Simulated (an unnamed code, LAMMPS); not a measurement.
**K+ triflate in vinylene carbonate and dimethyl carbonate and a fluorinated ether (TTE) at 340 K (149 atoms): cheaper and dearer calculations compared**

Aim: see how far forces, energy, pressure and gap of K+ triflate in vinylene carbonate and dimethyl carbonate and a fluorinated ether (TTE) at 340 K (149 atoms) move when the settings change, and what each change costs. A setting counts as converged where the r.m.s. difference of forces stays under 1 % of the r.m.s. force.

Main program and level: unnamed code; Kohn-Sham DFT, PBE+D4, PAW (set soft_2), plane waves.

## 1. Set-up

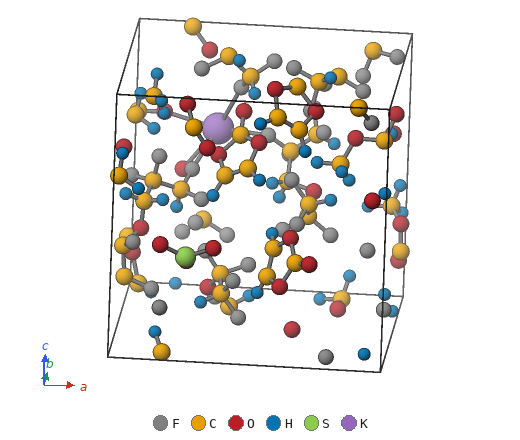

The cell as given, slightly off an axis (fluorine grey, carbon orange, oxygen red, hydrogen blue, sulfur green, potassium purple). Bonds to atoms that aren't drawn are left out. Some periodic images of atoms are drawn too.

The cell holds 149 atoms: 35 F, 42 C, 28 O, 42 H, 1 S and 1 K. Cell: a = 12.743 Å, b = 12.743 Å, c = 12.743 Å, α = 90.0°, β = 90.0°, γ = 90.0°. 4 vinylene carbonate, 3 dimethyl carbonate, 4 a fluorinated ether (TTE), 1 K+, 1 triflate placed at random, at 1.39 g/cm³; overlaps pushed apart, then 10 ps at 550 K with Joung-Cheatham ions (J. Phys. Chem. B 112, 9020 (2008)); MMFF94 bonds, angles, torsions, charges and radii (Halgren, J. Comput. Chem. 17, 490 (1996)) in harmonic and 12-6 forms; charges of ions scaled by 0.8. Snapshot after 30 ps at 340 K and fixed volume.

What the set-up can't give: The network of contacts between molecules at the start is that of the classical potential that made the cell, and needn't be the one that DFT or experiment would give. The density was typed from a rule of thumb and may lie off the real one at this temperature. The Brillouin zone is sampled at Γ only, in a cell whose shortest periodic width is 13 Å.

## 2. The classical run that made the cell

A classical potential supplies the starting structure, since it reaches far longer times than DFT.

This step: classical MD, Joung-Cheatham ions (J. Phys. Chem. B 112, 9020 (2008)); MMFF94 bonds, angles, torsions, charges and radii (Halgren, J. Comput. Chem. 17, 490 (1996)) in harmonic and 12-6 forms; charges of ions scaled by 0.8 (LAMMPS 22 Jul 2025 - Update 4).

Input file in.lmp:

```
# K+ triflate in vinylene carbonate and dimethyl carbonate and a fluorinated ether (TTE)
units real
atom_style full
boundary p p p
bond_style harmonic
angle_style harmonic
dihedral_style opls
improper_style harmonic
special_bonds lj 0 0 0.5 coul 0 0 0.75
read_data data.lmp
neigh_modify delay 0 every 1 check yes one 4000
comm_modify cutoff 12.0
timestep 0.5
thermo_style custom step time temp pe press density
thermo_modify norm yes
# push overlapping molecules apart
pair_style soft 2.6
pair_coeff * * 0.0
variable a equal ramp(1,60)
fix ad all adapt 1 pair soft a * * v_a
velocity all create 550 50659 mom yes dist gaussian
fix lim all nve/limit 0.03
fix lan all langevin 550 550 50 50660 zero yes
thermo 1000
run 3000 post no
unfix ad
pair_style lj/cut/coul/long 9.0
pair_modify mix arithmetic tail yes
pair_coeff 1 1 0.0801 2.5590   # F
pair_coeff 2 2 0.0678 3.3680   # C
pair_coeff 3 3 0.0763 3.0430   # O
pair_coeff 4 4 0.0216 2.5400   # H
pair_coeff 5 5 0.0678 3.4070   # C
pair_coeff 6 6 0.0763 2.9870   # O
# [... 22 lines left out ...]
compute msd all msd com yes
thermo 7500
fix md all nvt temp 340 340 100
run 30000 post no
print "== T340: mean square displacement over the hold $(c_msd[4]:%.2f) A^2"
unfix md
uncompute msd
write_dump all custom T340.dump id type xs ys zs modify sort id
```

Run with:

```sh
lmp -in in.lmp -log none -nocite
```

Numbers of over 12 decimals in the logs are rounded to 6 here.

Log:

```text
LAMMPS (22 Jul 2025 - Update 4)
Reading data file ...
  orthogonal box = (0 0 0) to (12.74297 12.74297 12.74297)
  149 atoms
  orthogonal box = (0 0 0) to (12.74297 12.74297 12.74297)
  140 bonds
  231 angles
  219 dihedrals
  15 impropers
   Step          Time           Temp          PotEng         Press         Density
         0   0              550            0.51616891    -1693.0105      1.3889996
      1000   500            514.11043      1.7126701      11265.386      1.3889996
      2000   1000           531.12853      1.722417       1501.139       1.3889996
      3000   1500           459.01542      1.8837534      12799.512      1.3889996
PPPM initialization ...
WARNING: System is not charge neutral, net charge = -8e-05
  G vector (1/distance) = 0.30141437
  grid = 8 8 8
  estimated relative force accuracy = 3.0711485e-05
   Step          Time           Temp          PotEng         Press         Density
      3000   1500           459.01542      4.1682328      10784.943      1.3889996
      3100   1550           459.01542      2.2184854      3097.6632      1.3889996
      3200   1600           459.01542      2.0354081      2546.1349      1.3889996
      3300   1650           459.01542      1.9910636      1748.5216      1.3889996
[... 3 lines left out ...]
  Energy initial, next-to-last, final =
      4.16823280005268   1.99136861637525   1.99106360425411
  Force two-norm initial, final = 644.7363 9.7698502
  Iterations, force evaluations = 300 594
   Step          Time           Temp          PotEng         Press         Density
         0   0              550            1.9910636      2635.2379      1.3889996
      1000   500            545.43596      3.4084042     -3332.4227      1.3889996
      2000   1000           454.22714      3.5557823     -439.49406      1.3889996
   Step          Time           Temp          PotEng         Press         Density
      2000   1000           454.22714      3.5557823     -439.49406      1.3889996
[... 5 lines left out ...]
   Step          Time           Temp          PotEng         Press         Density
[... 4 lines left out ...]
   Step          Time           Temp          PotEng         Press         Density
[... 2 lines left out ...]
     30000   29000          376.70933      2.9435624      2177.5507      1.3889996
     37500   36500          335.21181      2.8541086     -1749.225       1.3889996
     45000   44000          335.18142      2.9132563      1276.9854      1.3889996
     47000   46000          338.63424      2.9181085      616.68062      1.3889996
== T340: mean square displacement over the hold 29.90 A^2
```

The input also reads data.lmp (atoms, bonds and types; not printed here).

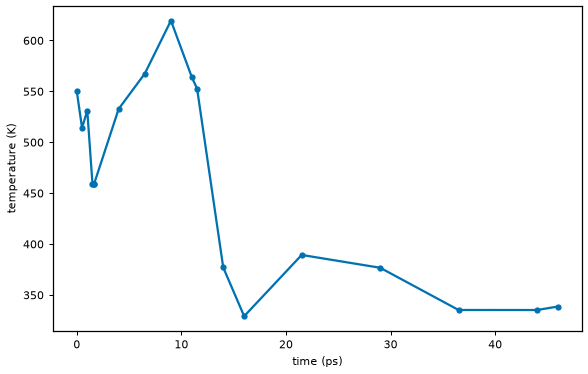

Temperature, plotted against time.

## 3. Plane-wave single point

This run is the reference for what follows, at a cutoff of 420 eV.

Input file input.yaml:

```yaml
crystal:
  lattice:
    - [12.74297, 0.0, 0.0]
    - [0.0, 12.74297, 0.0]
    - [0.0, 0.0, 12.74297]
  atoms:
    - { symbol: F, position: [0.97704, 0.36621, 0.13127] }
    - { symbol: C, position: [0.01812, 0.44874, 0.17878] }
    - { symbol: F, position: [0.11782, 0.4531, 0.13689] }
    - { symbol: C, position: [0.00977, 0.44209, 0.29787] }
    - { symbol: F, position: [0.05161, 0.35054, 0.34015] }
    - { symbol: F, position: [0.90418, 0.45031, 0.32784] }
    - { symbol: O, position: [0.06614, 0.53004, 0.34281] }
    - { symbol: C, position: [0.07575, 0.51694, 0.449] }
    - { symbol: C, position: [0.09882, 0.61904, 0.49972] }
    - { symbol: F, position: [0.12017, 0.59195, 0.60048] }
    - { symbol: F, position: [0.01364, 0.68408, 0.4958] }
    - { symbol: C, position: [0.19746, 0.67466, 0.45448] }
    - { symbol: F, position: [0.27869, 0.60488, 0.44262] }
    - { symbol: F, position: [0.22874, 0.76472, 0.50844] }
    - { symbol: H, position: [0.96802, 0.50873, 0.14811] }
    - { symbol: H, position: [0.01069, 0.4752, 0.48558] }
    - { symbol: H, position: [0.14712, 0.47129, 0.47166] }
    - { symbol: H, position: [0.18112, 0.70935, 0.37886] }
    - { symbol: F, position: [0.66992, 0.57707, 0.81053] }
    - { symbol: C, position: [0.69338, 0.61401, 0.91083] }
    - { symbol: F, position: [0.59859, 0.62733, 0.95383] }
    - { symbol: C, position: [0.75683, 0.71112, 0.90593] }
    - { symbol: F, position: [0.7009, 0.7899, 0.85246] }
    - { symbol: F, position: [0.84952, 0.69521, 0.86043] }
    - { symbol: O, position: [0.78098, 0.74914, 0.01228] }
    - { symbol: C, position: [0.78521, 0.86326, 0.01705] }
    - { symbol: C, position: [0.86506, 0.92137, 0.94997] }
    - { symbol: F, position: [0.83009, 0.93152, 0.84924] }
    - { symbol: F, position: [0.95738, 0.86332, 0.94866] }
    - { symbol: C, position: [0.88465, 0.03606, 0.9893] }
    - { symbol: F, position: [0.79243, 0.08562, 0.02136] }
    - { symbol: F, position: [0.92848, 0.09496, 0.91701] }
    [... 111 atom lines left out ...]
    - { symbol: O, position: [0.37232, 0.00795, 0.43351] }
    - { symbol: C, position: [0.26084, 0.96448, 0.26067] }
    - { symbol: F, position: [0.18354, 0.99995, 0.19955] }
    - { symbol: F, position: [0.35098, 0.96592, 0.20627] }
    - { symbol: F, position: [0.2414, 0.85726, 0.27866] }
    - { symbol: K, position: [0.30564, 0.94394, 0.61557] }
kpoints:
  mp_grid: { grid: [1, 1, 1] }
hamiltonian:
  xc: pbe
  dispersion: d4
scf:
  occupations: { method: fixed }
output:
  forces: true
  stress: true
  populations: true
  dos:
    method: { smearing: { sigma: 0.08 } }
    de: 0.1
    projected: { site_lists: { C: [C], F: [F], H: [H], K: [K], O: [O] } }
  eigenvalues: true
  write_density: true
  write_potential: true
  volumetric_format: npy
```

Run with:

```sh
dft run input.yaml --threads 8 --pin off --max-ram 15872MiB --backend cpu --events-out ev --progress --plain --runs-dir out
```

Log:

```text
Engine: dft, x86_64-unknown-linux-gnu
Pseudopotentials: kind: paw
Pseudopotential: F, paw, valence charge 7, recommended cutoff 420 eV (normal), F.paw
Pseudopotential: C, paw, valence charge 4, recommended cutoff 420 eV (normal), C.paw
Pseudopotential: O, paw, valence charge 6, recommended cutoff 420 eV (normal), O.paw
Pseudopotential: H, paw, valence charge 1, recommended cutoff 420 eV (normal), H.paw
Pseudopotential: S, paw, valence charge 6, recommended cutoff 420 eV (normal), S.paw
Pseudopotential: K, paw, valence charge 9, recommended cutoff 420 eV (normal), K.paw
Functional definition: PBE
  parameter kappa = 0.804
  parameter beta = 0.066725
  exchange = pbe_x(kappa = kappa, mu = beta*pi^2/3)
  correlation = pbe_c(beta = beta)
Crystal: 149 atoms, lattice volume = 2069.245 Å³
Basis set: ecut = 420 eV, 40483 PW (Γ), exchange–correlation on 180×180×180 points (8 copies of the dense FFT grid, shifted against one another)
Bands: 468, of which v1, the nominal top of the filled ones, is band 319 counted from 1 (318 counted from 0)
Symmetry: 1 space group operations
Space group: P1 (ITA 1), of the structure as read, at distance tolerance 1.3e-4 Å
k-points: 1
Non-local potential: F, projectors of the file, l = 0: 2, l = 1: 2, l = 2: 1
Non-local potential: C, projectors of the file, l = 0: 2, l = 1: 2, l = 2: 1
Non-local potential: O, projectors of the file, l = 0: 2, l = 1: 2, l = 2: 1
Non-local potential: H, projectors of the file, l = 0: 2, l = 1: 1
Non-local potential: S, projectors of the file, l = 0: 2, l = 1: 2, l = 2: 2
Non-local potential: K, projectors of the file, l = 0: 3, l = 1: 2, l = 2: 2
PAW form: soft (Blöchl's): semilocal exchange-correlation on the pseudo side does not see the compensation charge
PAW one-centre angular grid: F, 110 points (default); XC on 64 Gauss nodes
PAW one-centre angular grid: C, 110 points (default); XC on 64 Gauss nodes
PAW one-centre angular grid: O, 110 points (default); XC on 64 Gauss nodes
PAW one-centre angular grid: H, 110 points (default); XC on 64 Gauss nodes
PAW one-centre angular grid: S, 110 points (default); XC on 64 Gauss nodes
PAW one-centre angular grid: K, 110 points (default); XC on 64 Gauss nodes
Initial density: superposition of atomic densities (neutral atoms: chi_scale 0, normalization atom), corrected by the library's trained network
Initial wavefunctions: pseudopotential atomic-orbital guess
Functional: x = pbe(κ = 0.804, μ = 0.219515), c = pbe(β = 0.066725)
SCF iter   1: F=—  HF=-57791.375616 eV  |F-HF|=—  |Δ(HF+E_count)|=         —  Δρ=6.41e-3  dr2=9.32e-1  ethr=1.77e-3  ⟨swp⟩=4.0  Hψ=1694  notcnv=0  defer=147
preconditioner: auto → Resta (q_TF=auto, 2.242 Å⁻¹)  ε∞=2.4  [insulator: Δε(μ)=4.422 eV  Ē_g=16.794 eV  n_scr=388 (ndim 8)  ℏωp=20.0 eV  f_vac=0.369  ε∞_Penn≈2.4]
SCF iter   2: F=—  HF=-57791.173022 eV  |F-HF|=—  |Δ(HF+E_count)|=   2.03e-1  Δρ=3.54e-3  dr2=2.28e-1  ethr=1.46e-4  ⟨swp⟩=3.0  Hψ=809  notcnv=0  defer=147
SCF iter   3: F=—  HF=-57791.139840 eV  |F-HF|=—  |Δ(HF+E_count)|=   3.32e-2  Δρ=1.60e-3  dr2=8.06e-2  ethr=3.58e-5  ⟨swp⟩=2.0  Hψ=633  notcnv=0  defer=146
SCF iter   4: F=—  HF=-57791.120879 eV  |F-HF|=—  |Δ(HF+E_count)|=   1.90e-2  Δρ=6.73e-4  dr2=1.25e-2  ethr=1.26e-5  ⟨swp⟩=3.0  Hψ=597  notcnv=0  defer=147
SCF iter   5: F=—  HF=-57791.117433 eV  |F-HF|=—  |Δ(HF+E_count)|=   3.45e-3  Δρ=3.54e-4  dr2=2.91e-3  ethr=1.96e-6  ⟨swp⟩=2.0  Hψ=806  notcnv=0  defer=147
SCF iter   6: F=—  HF=-57791.116587 eV  |F-HF|=—  |Δ(HF+E_count)|=   8.46e-4  Δρ=1.31e-4  dr2=3.51e-4  ethr=4.55e-7  ⟨swp⟩=2.0  Hψ=631  notcnv=0  defer=147
SCF iter   7: F=—  HF=-57791.116532 eV  |F-HF|=—  |Δ(HF+E_count)|=   5.48e-5  Δρ=8.22e-5  dr2=1.23e-4  ethr=5.50e-8  ⟨swp⟩=3.0  Hψ=630  notcnv=0  defer=141
SCF iter   8: F=—  HF=-57791.116491 eV  |F-HF|=—  |Δ(HF+E_count)|=   4.10e-5  Δρ=1.98e-5  dr2=7.87e-6  ethr=1.94e-8  ⟨swp⟩=3.0  Hψ=609  notcnv=0  defer=140
SCF iter   9: F=—  HF=-57791.117101 eV  |F-HF|=—  |Δ(HF+E_count)|=   6.10e-4  Δρ=1.03e-5  dr2=1.95e-6  ethr=1.23e-9  ⟨swp⟩=3.0  Hψ=645  notcnv=0  defer=140
SCF iter  10: F=—  HF=-57791.117101 eV  |F-HF|=—  |Δ(HF+E_count)|=   2.13e-9  Δρ=4.42e-6  dr2=3.73e-7  ethr=3.05e-10  ⟨swp⟩=2.0  Hψ=644  notcnv=0  defer=140
SCF iter  11: F=-57791.117101 eV  HF=-57791.117101 eV  |F-HF|=1.48e-8  |Δ(HF+E_count)|=   1.48e-8  Δρ=1.53e-6  dr2=4.94e-8  ethr=1.57e-11  ⟨swp⟩=22.0  Hψ=4432  notcnv=0
SCF 1 converged in 11 iterations: F = -57791.117101 eV  dr2 = 4.94e-8
  greatest PAW one-centre occupation: 0.987 electrons in one spin orbital (limit 2), on the K atom at site 148 (counted from 0), in its partial waves of l = 0
WARN: The input density's exchange-correlation potential varies sharply where the density is thin. Do not read a vacuum level from v_tot or v_xc, or from such a field of the output density. On a cell that repeats whose density bears no net charge and no dipole along the vacuum's axis use v_es (v_loc + v_h of the components); [...]
SCF converged after 11 iterations
Free energy (F): -57791.117101 eV
Harris-Foulkes:  -57791.117101 eV  (|F-HF|=1.48e-8)
Internal energy: -57791.117101 eV  (E = F + TS)
E sigma→0 (E₀):  -57791.117101 eV
Fermi energy:    -0.353436 eV
--- Per-component energies (eV) ---
  E_band       = -6544.993410
  E_kinetic    = 16853.244564
  E_local      = -74834.592122  (includes V_loc(G=0)·N_el)
  E_nonlocal   = 5156.201073
  E_hartree    = 29657.508494
  E_xc         = -7430.894386
  E_vxc        = -9380.342408  (∫ρ·V_xc dr)
  E_paw        = -17016.543458  (= ΣΔE_a)
  E_vpaw       = -3654.601435  (= ΣTr[D̂ρ^β])
  E_aug_tail   = 0.082144  (compensation charges beyond the density's cutoff)
  E_ewald      = -10169.024258
  E_disp       = -7.099152  (pairwise vdW)
  E_smearing   = -0.000000  (= −TS)
  E_closure    = 0.000000  (closes the sum)
  Σ components = -57791.117101   (vs F -57791.117101, Δ=0.00e0)
--- Forces (eV/Å), atoms counted from 1 ---
  atom   1  F     -1.05347998    -2.54660692    -0.12926354
  atom   2  C      0.18829744     0.08996074    -1.22884993
  atom   3  F      0.08090632     0.63933169     1.04975282
  atom   4  C      1.41539353     1.19761262     2.08687409
  atom   5  F     -0.95499799     0.77719385    -0.85676270
  atom   6  F      1.17246085    -0.54990603    -0.53113170
  atom   7  O     -1.50453700    -1.74418638    -2.80171463
  atom   8  C      1.55344292    -1.07904859     1.34777260
  atom   9  C      0.17666421     0.46889340     0.05985866
  atom  10  F      0.13054874    -0.01097107     1.10728182
  atom  11  F      0.34180629     0.05066935     0.17680012
  atom  12  C     -0.09034359     1.04753229    -1.30747922
  atom  13  F     -0.30814159     0.55601862     1.07477675
  atom  14  F      0.00244366    -1.13599982     0.80151903
[...]
atom 148  F     -0.05662152     0.79741931    -0.11910967
  atom 149  K     -0.20991059     0.01174347     0.29859783
  max |Σ_I F_I| component: 1.11e-4 eV/Å
--- Stress (GPa, compression-positive) ---
        0.576712       0.168098      -0.790613
        0.168098       1.258839      -0.329708
       -0.790614      -0.329709       2.108039
  P = ⅓ Tr σ = 1.3145 GPa (13.145 kbar)
--- Band table (eV) ---
  k-point 0: bands = ["-28.5324", "-27.6815", "-27.4922", "-27.4354", [... 452 levels ...], "9.8695", "9.8841", "9.9582", "9.9939", "10.0196", "10.0532", "10.1158", "10.1513", "10.1694", "10.1890", "10.2066", "10.2780"]
--- Löwdin populations: 149 sites ---
  site symbol       q [e]
     0      F      7.2291
     1      C      3.5181
     2      F      7.2524
[...]
148      K      8.1664
  spilling = 0.011753 (of n_electrons = 638.000000)
```

Run time: 19 s. Hardware: 8 threads of Intel Xeon Platinum 8488C (Sapphire Rapids), shared host; peak memory 3.1 GiB; 2.1 min of CPU time.

Reading the cycles: dr2 is the Hartree energy of the density residual (eV), the measure of convergence; HF is the Harris–Foulkes estimate of the energy, which meets the free energy F at convergence.

The program notes that the exchange-correlation potential is rough where the density is thin.

Read from the output:

* free energy: -57791.1171 eV
* free energy per atom: -387.8598 eV/atom
* SCF cycles: 11
* pressure: 1.315 GPa
* r.m.s. force component: 1.089 eV/Å
* longest force: 5.842 eV/Å
* Fermi energy: -0.3534 eV
* gap (highest filled to lowest empty level): 4.162 eV
* spilling of the projection: 0.01175

The r.m.s. force component of 1.1 eV/Å and the pressure of 1.3 GPa set the scale for the differences below.

[end of part 1 of 5]

[Logs are printed without paths, hosts, clocks, repeated set-up lines and the standing remarks that a program may print on its own settings, such as how far it seeks lower states.]

[Hosts, paths, dates, database ids (printed as entryN), source tags and the programs' standing remarks are cut or masked in the printed files.]

[The MMFF94 radii named for the starting cell were scaled by 0.96; in molecules described by MMFF94, hydrogen bound to N, O or S took a small fixed 12-6 site in their place.]
